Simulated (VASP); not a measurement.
# Which magnetic order does FeBiO3 take?, part 3 of 3

Wanted: the lowest of several collinear orders of FeBiO3. The start is a cell from a database of measured crystal structures.

VASP 6.6.1, plane waves and PAW; the level of theory is named at each step.

Still holding for the runs below: The magnetic state follows from one typed start and may not be the lowest.

So far, largest spin moment in the PAW sphere (μB): step 2 (magnetic order, 10 atoms, start order ferro, PBE, DFT+U, from parallel moments) 4.35; step 3 (magnetic order, 20 atoms, start order antiferro q=(0,1/2,1/2)) 4.24.

### Step 4. Magnetic order, 20 atoms, start order antiferro q=(0,0,1/2)

Level of this step: PBE, DFT+U (Fe d 4.5 eV), spin-polarised, from moments of both signs; plane waves and PAW (Fe, Bi_d, O) (VASP).

Contents of INCAR:

```
SYSTEM = FeBiO3
PREC = Normal
ENCUT = 480
EDIFF = 1E-06
NELM = 150
ISMEAR = -1
SIGMA = 0.05
LREAL = Auto
ALGO = Normal
GGA = PE
NBANDS = 102
ISPIN = 2
MAGMOM = 4 -4 4 -4 0 0 0 0 0 0 0 0 0 0 0 0 0 0 0 0
LDAU = .TRUE.
LDAUTYPE = 2
LDAUL = 2 -1 -1
LDAUU = 4.5 0 0
LDAUJ = 0 0 0
LDAUPRINT = 1
LASPH = .TRUE.
LMAXMIX = 4
LORBIT = 11
LWAVE = .FALSE.
LCHARG = .FALSE.
KPAR = 4
AMIX = 0.2
BMIX = 1E-04
AMIX_MAG = 0.8
BMIX_MAG = 1E-04
```

Contents of POSCAR:

```
FeBiO3
1.0
    2.7938000000      1.6130011821      4.6223333333
   -2.7938000000      1.6130011821      4.6223333333
    0.0000000000     -6.4520047282      9.2446666666
Fe Bi O
4 4 12
Direct
    0.2212000000      0.2212000000      0.1106000000
    0.2212000000      0.2212000000      0.6106000000
    0.7212000000      0.7212000000      0.3606000000
    0.7212000000      0.7212000000      0.8606000000
    0.0000000000      0.0000000000      0.0000000000
    0.0000000000      0.0000000000      0.5000000000
    0.5000000000      0.5000000000      0.2500000000
    0.5000000000      0.5000000000      0.7500000000
    0.3973000000      0.5233000000      0.4711500000
    0.3973000000      0.5233000000      0.9711500000
    0.9423000000      0.3973000000      0.2616500000
    0.9423000000      0.3973000000      0.7616500000
    0.5233000000      0.9423000000      0.1986500000
    0.5233000000      0.9423000000      0.6986500000
    0.4423000000      0.0233000000      0.4486500000
    0.4423000000      0.0233000000      0.9486500000
    0.0233000000      0.8973000000      0.2211500000
    0.0233000000      0.8973000000      0.7211500000
    0.8973000000      0.4423000000      0.0116500000
    0.8973000000      0.4423000000      0.5116500000
```

Contents of KPOINTS:

```
Automatic mesh
0
Gamma
8 8 4
0 0 0
```

PAW data sets: Fe, Bi_d and O (PBE family, release 64).

The run is started by

```console
$ mpirun -np 4 vasp_std
```

What it wrote:

```text
[banner, memory and clock lines left out]
running    4 mpi-ranks, on    1 nodes
[...]
LDA part: xc-table for (Slater+PW92), standard interpolation
|                                                                             |
|           W    W    AA    RRRRR   N    N  II  N    N   GGGG   !!!           |
|           W    W   A  A   R    R  NN   N  II  NN   N  G    G  !!!           |
|           W    W  A    A  R    R  N N  N  II  N N  N  G       !!!           |
|           W WW W  AAAAAA  RRRRR   N  N N  II  N  N N  G  GGG   !            |
|           WW  WW  A    A  R   R   N   NN  II  N   NN  G    G                |
|           W    W  A    A  R    R  N    N  II  N    N   GGGG   !!!           |
|                                                                             |
|     Your reciprocal lattice and k-lattice belong to different lattice       |
|     classes:                                                                |
|                                                                             |
|        The reciprocal lattice is base-centered monoclinic,                  |
|        whereas your k-lattice is rhombohedral (trigonal).                   |
|                                                                             |
|     Results are often still useful ...                                      |
|                                                                             |

 POSCAR, INCAR and KPOINTS ok, starting setup
[...]
entering main loop
       N       E                     dE             d eps       ncg     rms          rms(c)
DAV:   1     0.241538118812E+04    0.24154E+04   -0.71524E+04 53856   0.190E+03
DAV:   2     0.406104780587E+03   -0.20093E+04   -0.19008E+04 54416   0.569E+02
DAV:   3    -0.955090947088E+02   -0.50161E+03   -0.44659E+03 60324   0.273E+02
DAV:   4    -0.156889691336E+03   -0.61381E+02   -0.60243E+02 64756   0.970E+01
[...]
DAV:  23    -0.124835603379E+03   -0.13622E-05   -0.94026E-06 55716   0.239E-02    0.119E-02
DAV:  24    -0.124835601780E+03    0.15982E-05   -0.25912E-06 41610   0.271E-02    0.741E-03
DAV:  25    -0.124835601714E+03    0.65838E-07   -0.87830E-07 32644   0.219E-02
   1 F= -.12483560E+03 E0= -.12483560E+03  d E =-.284967E-09  mag=    -0.0000
```

It took 20 min on 4 MPI ranks of Intel Xeon 6975P-C (Granite Rapids), shared host; peak memory 11 GiB; 81 min of CPU time.

Parts of OUTCAR (step 4):

```text
  Total        4.3461702      4.2903812      6.8915058     -0.0388859     -0.0130123     -0.1255639
  in kB       27.8576711     27.5000799     44.1725228     -0.2492468     -0.0834053     -0.8048275
  external PRESSURE =      33.1767579 kB  Pullay stress =       0.0000000 kB

 POSITION                                       TOTAL-FORCE (eV/Angst)
 -----------------------------------------------------------------------------------
      0.00000      0.00000      3.06738        -0.063812      0.169236     -0.164121
      0.00000     -3.22600      7.68971        -0.063812      0.169236     -0.164121
      0.00000      0.00000     10.00088        -0.067027     -0.149242     -0.041130
      0.00000     -3.22600     14.62321        -0.067027     -0.149242     -0.041130
      0.00000      0.00000      0.00000        -0.017209     -0.047410     -0.129185
      0.00000     -3.22600      4.62233        -0.017209     -0.047410     -0.129185
      0.00000      0.00000      6.93350        -0.013881      0.050457     -0.080271
      0.00000     -3.22600     11.55583        -0.013881      0.050457     -0.080271
     -0.35202     -1.55493      8.61094        -0.107846      0.336133      0.093324
     -0.35202     -4.78094     13.23328        -0.107846      0.336133      0.093324
      1.52262      0.47261      8.61094        -0.252009     -0.371035      0.041647
      1.52262     -2.75339     13.23328        -0.252009     -0.371035      0.041647
     -1.17060      1.08232      8.61094         0.437267     -0.017530      0.040767
     -1.17060     -2.14368     13.23328         0.437267     -0.017530      0.040767
[...]
-----------------------------------------------------------------------------------
    total drift:                               -0.000084     -0.000018     -0.094554

  FREE ENERGIE OF THE ION-ELECTRON SYSTEM (eV)
  ---------------------------------------------------
  free  energy   TOTEN  =      -124.8356017145 eV

  energy  without entropy=     -124.8356017142  energy(sigma->0) =     -124.83560171

 magnetization (x)
# of ion       s       p       d       tot
------------------------------------------
    1        0.018   0.029   4.216   4.263
    2       -0.018  -0.029  -4.216  -4.263
    3        0.018   0.029   4.216   4.262
    4       -0.018  -0.029  -4.216  -4.262
    5        0.000  -0.002   0.000  -0.001
    6       -0.000   0.002  -0.000   0.001
    7        0.000   0.003   0.000   0.004
    8       -0.000  -0.003  -0.000  -0.004
    9       -0.001  -0.039   0.000  -0.040
   10        0.001   0.039   0.000   0.040
   11        0.010   0.149   0.000   0.159
   12       -0.010  -0.149   0.000  -0.159
   13        0.010   0.145   0.000   0.155
[...]
--------------------------------------------------
tot          0.000   0.000   0.000   0.000

[... 3 further parts left out ...]
[key lines of the parts left out:]
E-fermi :   6.6797
```

Spin moment in the PAW sphere by atom:

```tsv
atom	spin moment in the PAW sphere (μB)
Fe1	4.26
Fe2	-4.26
Fe3	4.26
Fe4	-4.26
Bi5	0.00
Bi6	0.00
Bi7	0.00
Bi8	0.00
O9	-0.04
O10	0.04
O11	0.16
O12	-0.16
O13	0.15
O14	-0.15
O15	0.04
O16	-0.04
O17	0.16
O18	-0.16
O19	-0.05
O20	0.05
```

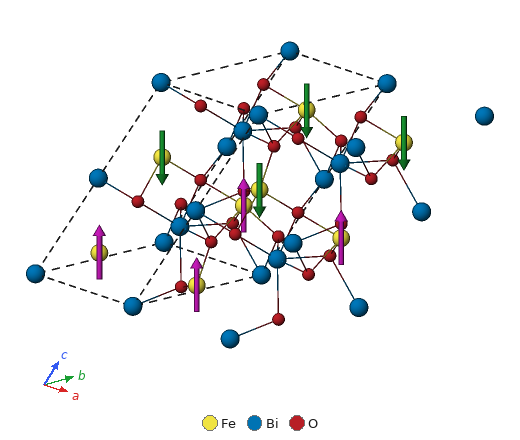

Spin moment in the PAW sphere as arrows, the longest 4.26 μB. Up and down stand for the sign. Arrows give size and sign along the axis of quantisation, drawn up and down the page. The two directions have two colours. Bonds to atoms that aren't drawn are left out. 2×1×1 cells are drawn. Some periodic images of atoms are drawn too.

The largest moment at the end is 4.26 μB, and the moments of the cell sum to 0.00 μB.

### Step 5. Magnetic order, 20 atoms, start order antiferro q=(1/2,1/2,1/2)

INCAR is that of step 4.

Contents of POSCAR:

```
FeBiO3
1.0
    5.5876000000      3.2260023642      9.2446666666
    0.0000000000      3.2260023642      9.2446666666
    2.7938000000     -1.6130011820      9.2446666666
Fe Bi O
4 4 12
Direct
    0.8894000000      0.2212000000      0.2212000000
    0.3894000000      0.2212000000      0.2212000000
    0.6394000000      0.7212000000      0.7212000000
    0.1394000000      0.7212000000      0.7212000000
    0.0000000000      0.0000000000      0.0000000000
    0.5000000000      0.0000000000      0.0000000000
    0.7500000000      0.5000000000      0.5000000000
    0.2500000000      0.5000000000      0.5000000000
    0.4658500000      0.5233000000      0.9423000000
    0.9658500000      0.5233000000      0.9423000000
    0.0108500000      0.3973000000      0.5233000000
    0.5108500000      0.3973000000      0.5233000000
    0.5918500000      0.9423000000      0.3973000000
    0.0918500000      0.9423000000      0.3973000000
    0.7608500000      0.0233000000      0.8973000000
    0.2608500000      0.0233000000      0.8973000000
    0.3418500000      0.8973000000      0.4423000000
    0.8418500000      0.8973000000      0.4423000000
    0.2158500000      0.4423000000      0.0233000000
    0.7158500000      0.4423000000      0.0233000000
```

Contents of KPOINTS:

```
Automatic mesh
0
Gamma
4 8 8
0 0 0
```

The run is started by

```console
$ mpirun -np 4 vasp_std
```

What it wrote:

```text
[banner, memory and clock lines left out]
running    4 mpi-ranks, on    1 nodes
[...]
LDA part: xc-table for (Slater+PW92), standard interpolation
 POSCAR, INCAR and KPOINTS ok, starting setup
[...]
entering main loop
       N       E                     dE             d eps       ncg     rms          rms(c)
DAV:   1     0.241539436636E+04    0.24154E+04   -0.71556E+04 18768   0.190E+03
DAV:   2     0.405640238564E+03   -0.20098E+04   -0.19010E+04 18968   0.569E+02
DAV:   3    -0.955602580206E+02   -0.50120E+03   -0.44619E+03 20988   0.272E+02
DAV:   4    -0.156946337593E+03   -0.61386E+02   -0.60251E+02 22644   0.969E+01
[...]
DAV:  22    -0.124824208963E+03    0.29641E-04   -0.77043E-05 25808   0.114E-01    0.262E-02
DAV:  23    -0.124824210484E+03   -0.15207E-05   -0.14600E-05 19000   0.140E-02    0.134E-02
DAV:  24    -0.124824210273E+03    0.21053E-06   -0.99960E-07 13328   0.120E-02
   1 F= -.12482421E+03 E0= -.12482421E+03  d E =-.369839E-09  mag=     0.0000
```

Wall time 23 min (4 MPI ranks); peak memory 6 GiB.

OUTCAR, selected parts (step 5):

```text
  Total        4.3416869      4.3416869      6.8103518      0.0000007      0.0000000     -0.0000000
  in kB       27.8289347     27.8289347     43.6523496      0.0000046      0.0000000     -0.0000000
  external PRESSURE =      33.1034064 kB  Pullay stress =       0.0000000 kB

 POSITION                                       TOTAL-FORCE (eV/Angst)
 -----------------------------------------------------------------------------------
      5.58760      3.22600     12.31205        -0.000000      0.000000      0.043833
      2.79380      1.61300      7.68971        -0.000000      0.000000      0.043833
      5.58760      3.22600     19.24555         0.000000     -0.000000     -0.310016
      2.79380      1.61300     14.62321         0.000000     -0.000000     -0.310016
      0.00000      0.00000      0.00000        -0.000000     -0.000000     -0.033303
      2.79380      1.61300      4.62233        -0.000000     -0.000000     -0.033303
      5.58760      3.22600     16.17817        -0.000000     -0.000000     -0.189068
      2.79380      1.61300     11.55583        -0.000000     -0.000000     -0.189068
      5.23558      1.67107     17.85561        -0.109960      0.335722      0.114540
      8.02938      3.28407     22.47794        -0.109960      0.335722      0.114540
      1.52262      0.47261      8.61094        -0.235764     -0.263089      0.114540
      4.31642      2.08561     13.23328        -0.235764     -0.263089      0.114540
      4.41700      4.30833     17.85561         0.345724     -0.072633      0.114540
      1.62320      2.69532     13.23328         0.345724     -0.072633      0.114540
[...]
-----------------------------------------------------------------------------------
    total drift:                               -0.000311     -0.000180      0.021806

  FREE ENERGIE OF THE ION-ELECTRON SYSTEM (eV)
  ---------------------------------------------------
  free  energy   TOTEN  =      -124.8242102731 eV

  energy  without entropy=     -124.8242102727  energy(sigma->0) =     -124.82421027

 magnetization (x)
# of ion       s       p       d       tot
------------------------------------------
    1        0.017   0.029   4.217   4.264
    2       -0.017  -0.029  -4.217  -4.264
    3        0.019   0.029   4.218   4.265
    4       -0.019  -0.029  -4.218  -4.265
    5       -0.001   0.005  -0.000   0.004
    6        0.001  -0.005   0.000  -0.004
    7       -0.002  -0.010  -0.001  -0.013
    8        0.002   0.010   0.001   0.013
    9       -0.001  -0.048   0.000  -0.049
   10        0.001   0.048   0.000   0.049
   11       -0.001  -0.048   0.000  -0.049
   12        0.001   0.048   0.000   0.049
   13       -0.001  -0.048   0.000  -0.049
[...]
--------------------------------------------------
tot          0.000   0.000   0.000   0.000

[... 3 further parts left out ...]
[key lines of the parts left out:]
E-fermi :   6.6574
```

Spin moment in the PAW sphere by atom:

```tsv
atom	spin moment in the PAW sphere (μB)
Fe1	4.26
Fe2	-4.26
Fe3	4.26
Fe4	-4.26
Bi5	0.00
Bi6	0.00
Bi7	-0.01
Bi8	0.01
O9	-0.05
O10	0.05
O11	-0.05
O12	0.05
O13	-0.05
O14	0.05
O15	-0.16
O16	0.16
O17	-0.16
O18	0.16
O19	-0.16
O20	0.16
```

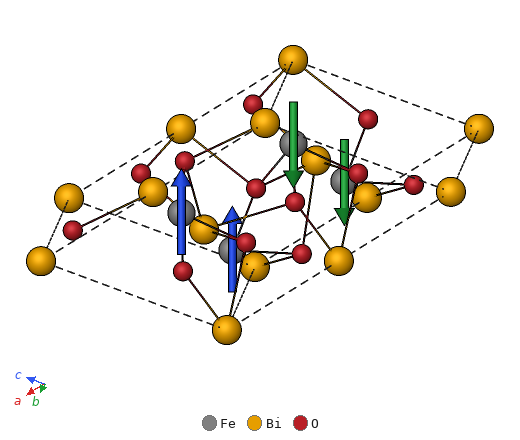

Spin moment in the PAW sphere as arrows, the longest 4.26 μB. Up and down stand for the sign. Arrows give size and sign along the axis of quantisation, drawn up and down the page. The two directions have two colours. Bonds to atoms that aren't drawn are left out. Some periodic images of atoms are drawn too.

The largest moment at the end is 4.26 μB, and the moments of the cell sum to 0.00 μB.

### Step 6. Magnetic order, 10 atoms, start order antiferro

System of this step: FeBiO3. It takes space group R3c (No. 161, trigonal). Conventional cell: a = 5.588 Å, b = 5.588 Å, c = 13.867 Å, α = 90.00°, β = 90.00°, γ = 120.00°. Fe has 6 O at 1.94 to 2.12 Å nearest. Bi has 6 O at 2.31 to 2.52 Å nearest. Nearest to O lie 2 Fe at 1.94 to 2.12 Å and 2 Bi at 2.31 to 2.52 Å. Farther neighbours and most contacts between anions are not listed.

INCAR, as its differences from that of step 5:

```diff
@@ -7,8 +7,8 @@
 SIGMA = 0.05
-LREAL = Auto
+LREAL = .FALSE.
 ALGO = Normal
 GGA = PE
-NBANDS = 102
+NBANDS = 51
 ISPIN = 2
-MAGMOM = 4 -4 4 -4 0 0 0 0 0 0 0 0 0 0 0 0 0 0 0 0
+MAGMOM = 4 -4 0 0 0 0 0 0 0 0
 LDAU = .TRUE.
```

Contents of POSCAR:

```
FeBiO3
1.0
    2.7938000000      1.6130011821      4.6223333333
   -2.7938000000      1.6130011821      4.6223333333
    0.0000000000     -3.2260023641      4.6223333333
Fe Bi O
2 2 6
Direct
    0.2212000000      0.2212000000      0.2212000000
    0.7212000000      0.7212000000      0.7212000000
    0.0000000000      0.0000000000      0.0000000000
    0.5000000000      0.5000000000      0.5000000000
    0.3973000000      0.5233000000      0.9423000000
    0.9423000000      0.3973000000      0.5233000000
    0.5233000000      0.9423000000      0.3973000000
    0.4423000000      0.0233000000      0.8973000000
    0.0233000000      0.8973000000      0.4423000000
    0.8973000000      0.4423000000      0.0233000000
```

Contents of KPOINTS:

```
Automatic mesh
0
Gamma
8 8 8
0 0 0
```

The run is started by

```console
$ mpirun -np 4 vasp_std
```

What it wrote:

```text
[... set-up lines as in an earlier step ...]
 entering main loop
       N       E                     dE             d eps       ncg     rms          rms(c)
DAV:   1     0.111077891377E+04    0.11108E+04   -0.37279E+04 13260   0.189E+03
DAV:   2     0.137487583200E+03   -0.97329E+03   -0.91663E+03 13758   0.543E+02
DAV:   3    -0.626593419121E+02   -0.20015E+03   -0.18809E+03 15891   0.248E+02
DAV:   4    -0.791753342202E+02   -0.16516E+02   -0.16286E+02 15865   0.743E+01
[...]
DAV:  18    -0.626037461909E+02    0.59891E-04   -0.97065E-05 18452   0.185E-01    0.372E-02
DAV:  19    -0.626037412948E+02    0.48961E-05   -0.39217E-05 17488   0.694E-02    0.171E-02
DAV:  20    -0.626037405226E+02    0.77217E-06   -0.93176E-06 13703   0.381E-02
   1 F= -.62603741E+02 E0= -.62603741E+02  d E =-.674288E-10  mag=     0.0000
```

Wall time 1.7 min (4 MPI ranks); peak memory 2.2 GiB; 6.9 min of CPU time.

OUTCAR, selected parts (step 6):

```text
  Total        1.8202368      1.8202368      2.9050900      0.0000000      0.0000000      0.0000000
  in kB       23.3343632     23.3343632     37.2415433      0.0000000      0.0000000      0.0000000
  external PRESSURE =      27.9700899 kB  Pullay stress =       0.0000000 kB

 POSITION                                       TOTAL-FORCE (eV/Angst)
 -----------------------------------------------------------------------------------
      0.00000      0.00000      3.06738        -0.000000     -0.000000     -0.189960
      0.00000      0.00000     10.00088        -0.000000     -0.000000     -0.189960
      0.00000      0.00000      0.00000        -0.000000     -0.000000     -0.100489
      0.00000      0.00000      6.93350        -0.000000     -0.000000     -0.100489
     -0.35202     -1.55493      8.61094        -0.127170      0.375839      0.096816
      1.52262      0.47261      8.61094        -0.261901     -0.298052      0.096816
     -1.17060      1.08232      8.61094         0.389071     -0.077787      0.096816
      1.17060     -2.14368      6.29978        -0.389071     -0.077787      0.096816
     -2.44178      0.05807      6.29978         0.127170      0.375839      0.096816
      1.27118      2.08561      6.29978         0.261901     -0.298052      0.096816
 -----------------------------------------------------------------------------------
    total drift:                               -0.000000      0.000005      0.002482

  FREE ENERGIE OF THE ION-ELECTRON SYSTEM (eV)
  ---------------------------------------------------
  free  energy   TOTEN  =       -62.6037405226 eV

  energy  without entropy=      -62.6037405226  energy(sigma->0) =      -62.60374052

 magnetization (x)
# of ion       s       p       d       tot
------------------------------------------
    1        0.010   0.015   4.172   4.197
    2       -0.010  -0.015  -4.172  -4.197
    3        0.001  -0.005   0.000  -0.004
    4       -0.001   0.005  -0.000   0.004
    5        0.001   0.044   0.000   0.045
    6        0.001   0.044   0.000   0.045
    7        0.001   0.044   0.000   0.045
    8       -0.001  -0.044   0.000  -0.045
    9       -0.001  -0.044   0.000  -0.045
   10       -0.001  -0.044   0.000  -0.045
--------------------------------------------------
tot          0.000   0.000   0.000   0.000

[... 2 parts as in an earlier step ...]

[... 1 further part left out ...]
[key lines of the parts left out:]
E-fermi :   6.5798
```

Spin moment in the PAW sphere by atom:

```tsv
atom	spin moment in the PAW sphere (μB)
Fe1	4.20
Fe2	-4.20
Bi3	0.00
Bi4	0.00
O5	0.04
O6	0.04
O7	0.04
O8	-0.04
O9	-0.04
O10	-0.04
```

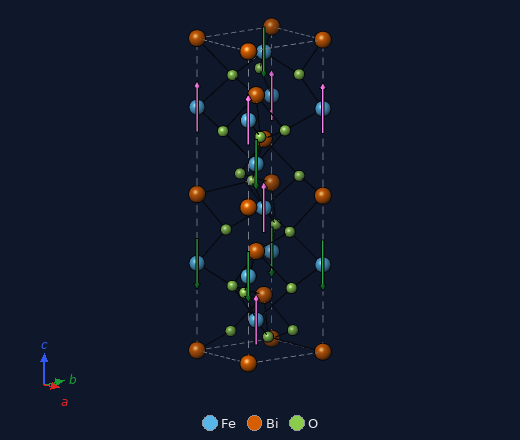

Spin moment in the PAW sphere as arrows, the longest 4.20 μB. Up and down stand for the sign. Arrows give size and sign along the axis of quantisation, drawn up and down the page. The two directions have two colours. Bonds to atoms that aren't drawn are left out. Some periodic images of atoms are drawn too.

The largest moment at the end is 4.20 μB, and the moments of the cell sum to 0.00 μB.

### Step 7. Summary

This step: collinear magnetic orders, PBE, DFT+U (Fe d 4.5 eV); plane waves and PAW (VASP 6.6.1).

This step runs nothing: it gathers the runs above.

Numbers from this step:

```
mean moment in the lowest run : 4.197 μB
```

Orders, by row:

```tsv
order	signs	energy above the lowest (meV/magnetic atom)	total moment (μB)	mean moment on carriers (μB)	gap on the mesh (eV)	signs at the end, of the atoms given a moment
ferro	++	218.2	10	4.348	1.523	++
antiferro q=(0,1/2,1/2)	+-+-	58.63	0	4.24	2.234	+-+-
antiferro q=(0,0,1/2)	+-+-	92.97	4.00e-7	4.263	2.226	+-+-
antiferro q=(1/2,1/2,1/2)	+-+-	95.82	0	4.264	2.225	+-+-
antiferro	+-	0	0	4.197	2.426	+-
```

### Step 8. Results

| Property | Result |
| --- | --- |
| lowest order | antiferro |
| mean moment in the lowest run | 4.20 μB |

**Reading.** The lowest run started as antiferro and holds 4.20 μB on average over the atoms that were given a moment; the next state, from antiferro q=(0,1/2,1/2), lies 58.6 meV a magnetic atom higher. It ends with the signs +- and a net moment of 0.00 μB a cell: opposed moments that cancel. The cell was not relaxed for each state; their pressures run from 2.8 to 4.0 GPa, which can move the order. Only these collinear orders were tried, and their comparison leaves spin-orbit coupling out.

[Lines on the potential files, build, host, timing and source positions are cut from VASP's logs without a mark.]

[Logs are printed without paths, hosts, clocks, repeated set-up lines and the standing remarks that a program may print on its own settings, such as how far it seeks lower states.]

[Hosts, paths, dates, database ids (printed as entryN), source tags and the programs' standing remarks are cut or masked in the printed files.]

[Runs that stopped without an error message from VASP are left out.]

[In band tables of VASP the shares of atoms and orbitals are scaled to a sum of 1 inside the atoms' spheres.]
